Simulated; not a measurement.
## Single-point calculation, with input and output: K

System: K (I4/mmm, 1 atom in the cell).
Method: DFT LDA, scalar-relativistic, plane waves, PAW, no spin polarisation.

The structure derives from an entry of the Crystallography Open Database. It belongs to a series of runs on one base structure; here: ratio of the length along z to the lengths across it x 0.78, volume and fractional coordinates fixed. Figures and captions count atoms from 1; the log counts them from 0 in places.

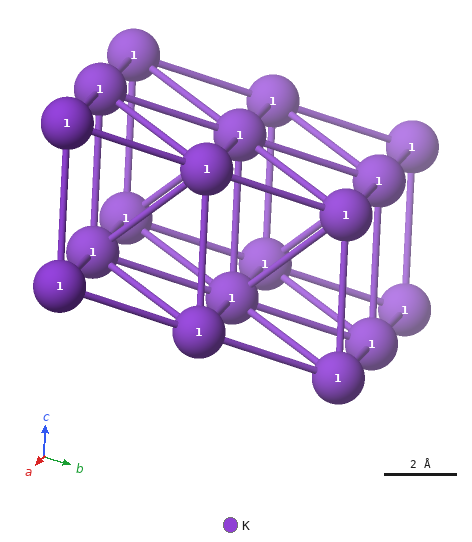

The structure as given in the input (ball-and-stick view of the cell of the calculation, repeated 2 × 2 × 1, seen slightly off an axis; atoms are numbered from 1 in the order of the input).

Input file:
```yaml
crystal:
  lattice:
    - [-2.8440557675, 2.8440557675, 2.2183634987]
    - [2.8440557675, -2.8440557675, 2.2183634987]
    - [2.8440557675, 2.8440557675, -2.2183634987]
  atoms:
    - { symbol: K, position: [0.0, 0.0, 0.0] }
basis:
  ecutwfc: 420
kpoints:
  mp_grid: { grid: [14, 14, 14] }
hamiltonian:
  xc: lda
scf:
  occupations: { method: gaussian, width: 0.15 }
output:
  forces: true
  stress: true
  eigenvalues: true
```

Run on 1 thread of an x86-64 CPU, shared host.

Launched with:
```bash
dft run input.yaml --threads 1 --pin off --max-ram 1228MiB --backend cpu --events-out ev --progress --plain --runs-dir out
```

Output:
```
Engine: dft, x86_64-unknown-linux-gnu
Pseudopotentials: kind: paw
Pseudopotential: K, paw, valence charge 9, recommended cutoff 420 eV (normal), K.paw
Functional definition: SPW92
  exchange = slater_x
  correlation = pw_c
Crystal: 1 atoms, lattice volume = 71.774 Å³
Basis set: ecut = 420 eV, 1423 PW (Γ)
Bands: 9, of which v1, the nominal top of the filled ones, is band 5 counted from 1 (4 counted from 0)
Symmetry: 16 space group operations
Space group: I4/mmm (ITA 139), of the structure as read, at distance tolerance 4.2e-5 Å
k-points: 244 of 2744
Non-local potential: K, projectors of the file, l = 0: 3, l = 1: 2, l = 2: 2
PAW form: soft (Blöchl's): semilocal exchange-correlation on the pseudo side does not see the compensation charge
PAW frozen core: K, regenerated for the run's functional, and the local potential with it (the file was generated under x = pbe(κ = 0.804, μ = 0.2195149727645171), c = pbe(β = 0.06672455060314922))
PAW one-centre angular grid: K, 110 points (default); XC on 64 Gauss nodes
Initial density: superposition of atomic densities (neutral atoms: chi_scale 0, normalization atom), corrected by the library's trained network
Initial wavefunctions: pseudopotential atomic-orbital guess
Functional: x = slater, c = lda
SCF iter   1: F=—  HF=-1496.230941 eV  |F-HF|=—  |Δ(HF+E_count)|=         —  Δρ=3.25e-3  dr2=2.93e-3  ethr=1.77e-3  ⟨swp⟩=5.1  Hψ=16002  notcnv=0
preconditioner: auto → Kerker (q_TF=auto, 1.930 Å⁻¹)  [metal: Δε(μ)=0.013 eV  Ē_g=4.017 eV  σ=0.150 eV  W_gap=0.05  n_scr=12 (ndim 8)  ℏωp=4.4 eV  f_vac=0.000  D(μ)=0.76/eV (n_scr^D=0)]
SCF iter   2: F=—  HF=-1496.230321 eV  |F-HF|=—  |Δ(HF+E_count)|=   6.20e-4  Δρ=1.80e-3  dr2=1.09e-3  ethr=3.26e-5  ⟨swp⟩=1.0  Hψ=4181  notcnv=0
SCF iter   3: F=—  HF=-1496.230361 eV  |F-HF|=—  |Δ(HF+E_count)|=   3.94e-5  Δρ=2.93e-4  dr2=1.27e-4  ethr=1.21e-5  ⟨swp⟩=1.0  Hψ=2141  notcnv=0
SCF iter   4: F=—  HF=-1496.230380 eV  |F-HF|=—  |Δ(HF+E_count)|=   1.91e-5  Δρ=1.35e-4  dr2=3.44e-5  ethr=1.41e-6  ⟨swp⟩=2.0  Hψ=2926  notcnv=0
SCF iter   5: F=—  HF=-1496.230388 eV  |F-HF|=—  |Δ(HF+E_count)|=   7.97e-6  Δρ=6.92e-5  dr2=3.51e-6  ethr=3.82e-7  ⟨swp⟩=1.5  Hψ=2268  notcnv=0
SCF iter   6: F=-1496.230386 eV  HF=-1496.230386 eV  |F-HF|=2.41e-8  |Δ(HF+E_count)|=   1.19e-6  Δρ=9.04e-6  dr2=4.25e-8  ethr=1.11e-9  ⟨swp⟩=4.2  Hψ=11407  notcnv=0
SCF 1 converged in 6 iterations: F = -1496.230386 eV  dr2 = 4.25e-8
  greatest PAW one-centre occupation: 0.986 electrons in one spin orbital (limit 2), on the K atom at site 0 (counted from 0), in its partial waves of l = 0
SCF converged after 6 iterations
Free energy (F): -1496.230386 eV
Harris-Foulkes:  -1496.230386 eV  (|F-HF|=2.41e-8)
Internal energy: -1496.221858 eV  (E = F + TS)
E sigma→0 (E₀):  -1496.226122 eV
Entropy (-TS):   -0.008528 eV (-8.528 meV/atom)
Fermi energy:    1.665041 eV
--- Per-component energies (eV) ---
  E_band       = -142.815986
  E_kinetic    = 251.662356
  E_local      = -753.176015  (includes V_loc(G=0)·N_el)
  E_nonlocal   = 15.736112
  E_hartree    = 267.415867
  E_xc         = -131.272144
  E_vxc        = -161.302983  (∫ρ·V_xc dr)
  E_paw        = -742.717612  (= ΣΔE_a)
  E_vpaw       = -30.566224  (= ΣTr[D̂ρ^β])
  E_aug_tail   = -0.000003  (compensation charges beyond the density's cutoff)
  E_ewald      = -404.127920
  E_core_change = 0.257500  (= ΣΔE_core)
  E_smearing   = -0.008528  (= −TS)
  E_closure    = 0.000000  (closes the sum)
  Σ components = -1496.230386   (vs F -1496.230386, Δ=0.00e0)
--- Forces (eV/Å), atoms counted from 1 ---
  atom   1  K      0.00000000    -0.00000000     0.00000000
  max |Σ_I F_I| component: 1.69e-32 eV/Å
--- Stress (GPa, compression-positive) ---
       -0.522535      -0.000000      -0.000000
       -0.000000      -0.522535       0.000000
       -0.000000       0.000000       0.006179
  P = ⅓ Tr σ = -0.3463 GPa (-3.463 kbar)
--- Band table (eV; the first three rows and the last of 244) ---
  k-point 0: bands = ["-30.2042", "-13.8437", "-13.8437", "-13.8375", "-0.5351", "5.0797", "5.8894", "6.4776", "6.4776"]
  k-point 1: bands = ["-30.2040", "-13.8473", "-13.8434", "-13.8382", "-0.4801", "5.0223", "5.8097", "6.4408", "6.5257"]
  k-point 2: bands = ["-30.2035", "-13.8575", "-13.8427", "-13.8401", "-0.3168", "4.7760", "5.7138", "6.3429", "6.6684"]
  k-point 243: bands = ["-30.1969", "-13.9027", "-13.9027", "-13.8662", "3.0038", "3.4591", "4.3087", "4.3087", "7.2811"]
```

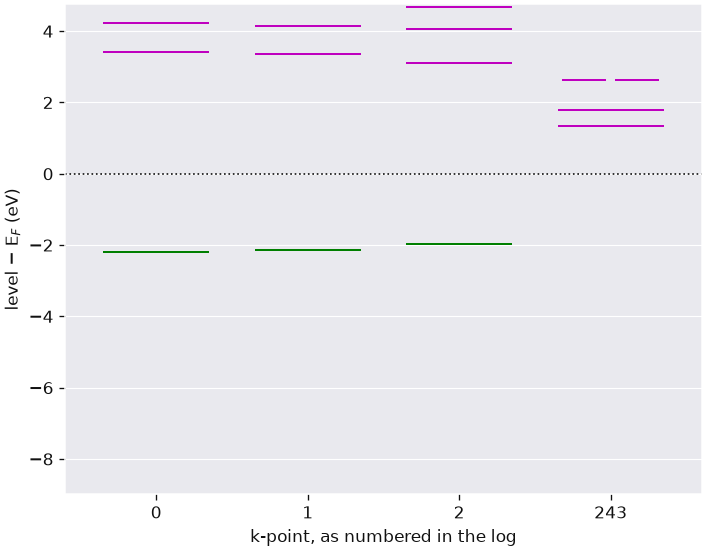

Kohn–Sham levels near the Fermi level (dotted) at the few k-points that the log prints; levels within 0.02 eV of each other stand side by side. The system is metallic on the full mesh.

Key numbers:

- outcome: converged
- space group (tolerance 0.01 Å): I4/mmm (139)
- electrons treated: 9
- free energy: −1496.2304 eV
- Fermi energy: 1.665 eV
- gap on the k-point mesh: none (metallic)
- pressure: −0.35 GPa
- largest force (length of the vector): under 0.001 eV/Å
- wall time: 4.2 s
- peak memory: 0.52 GiB
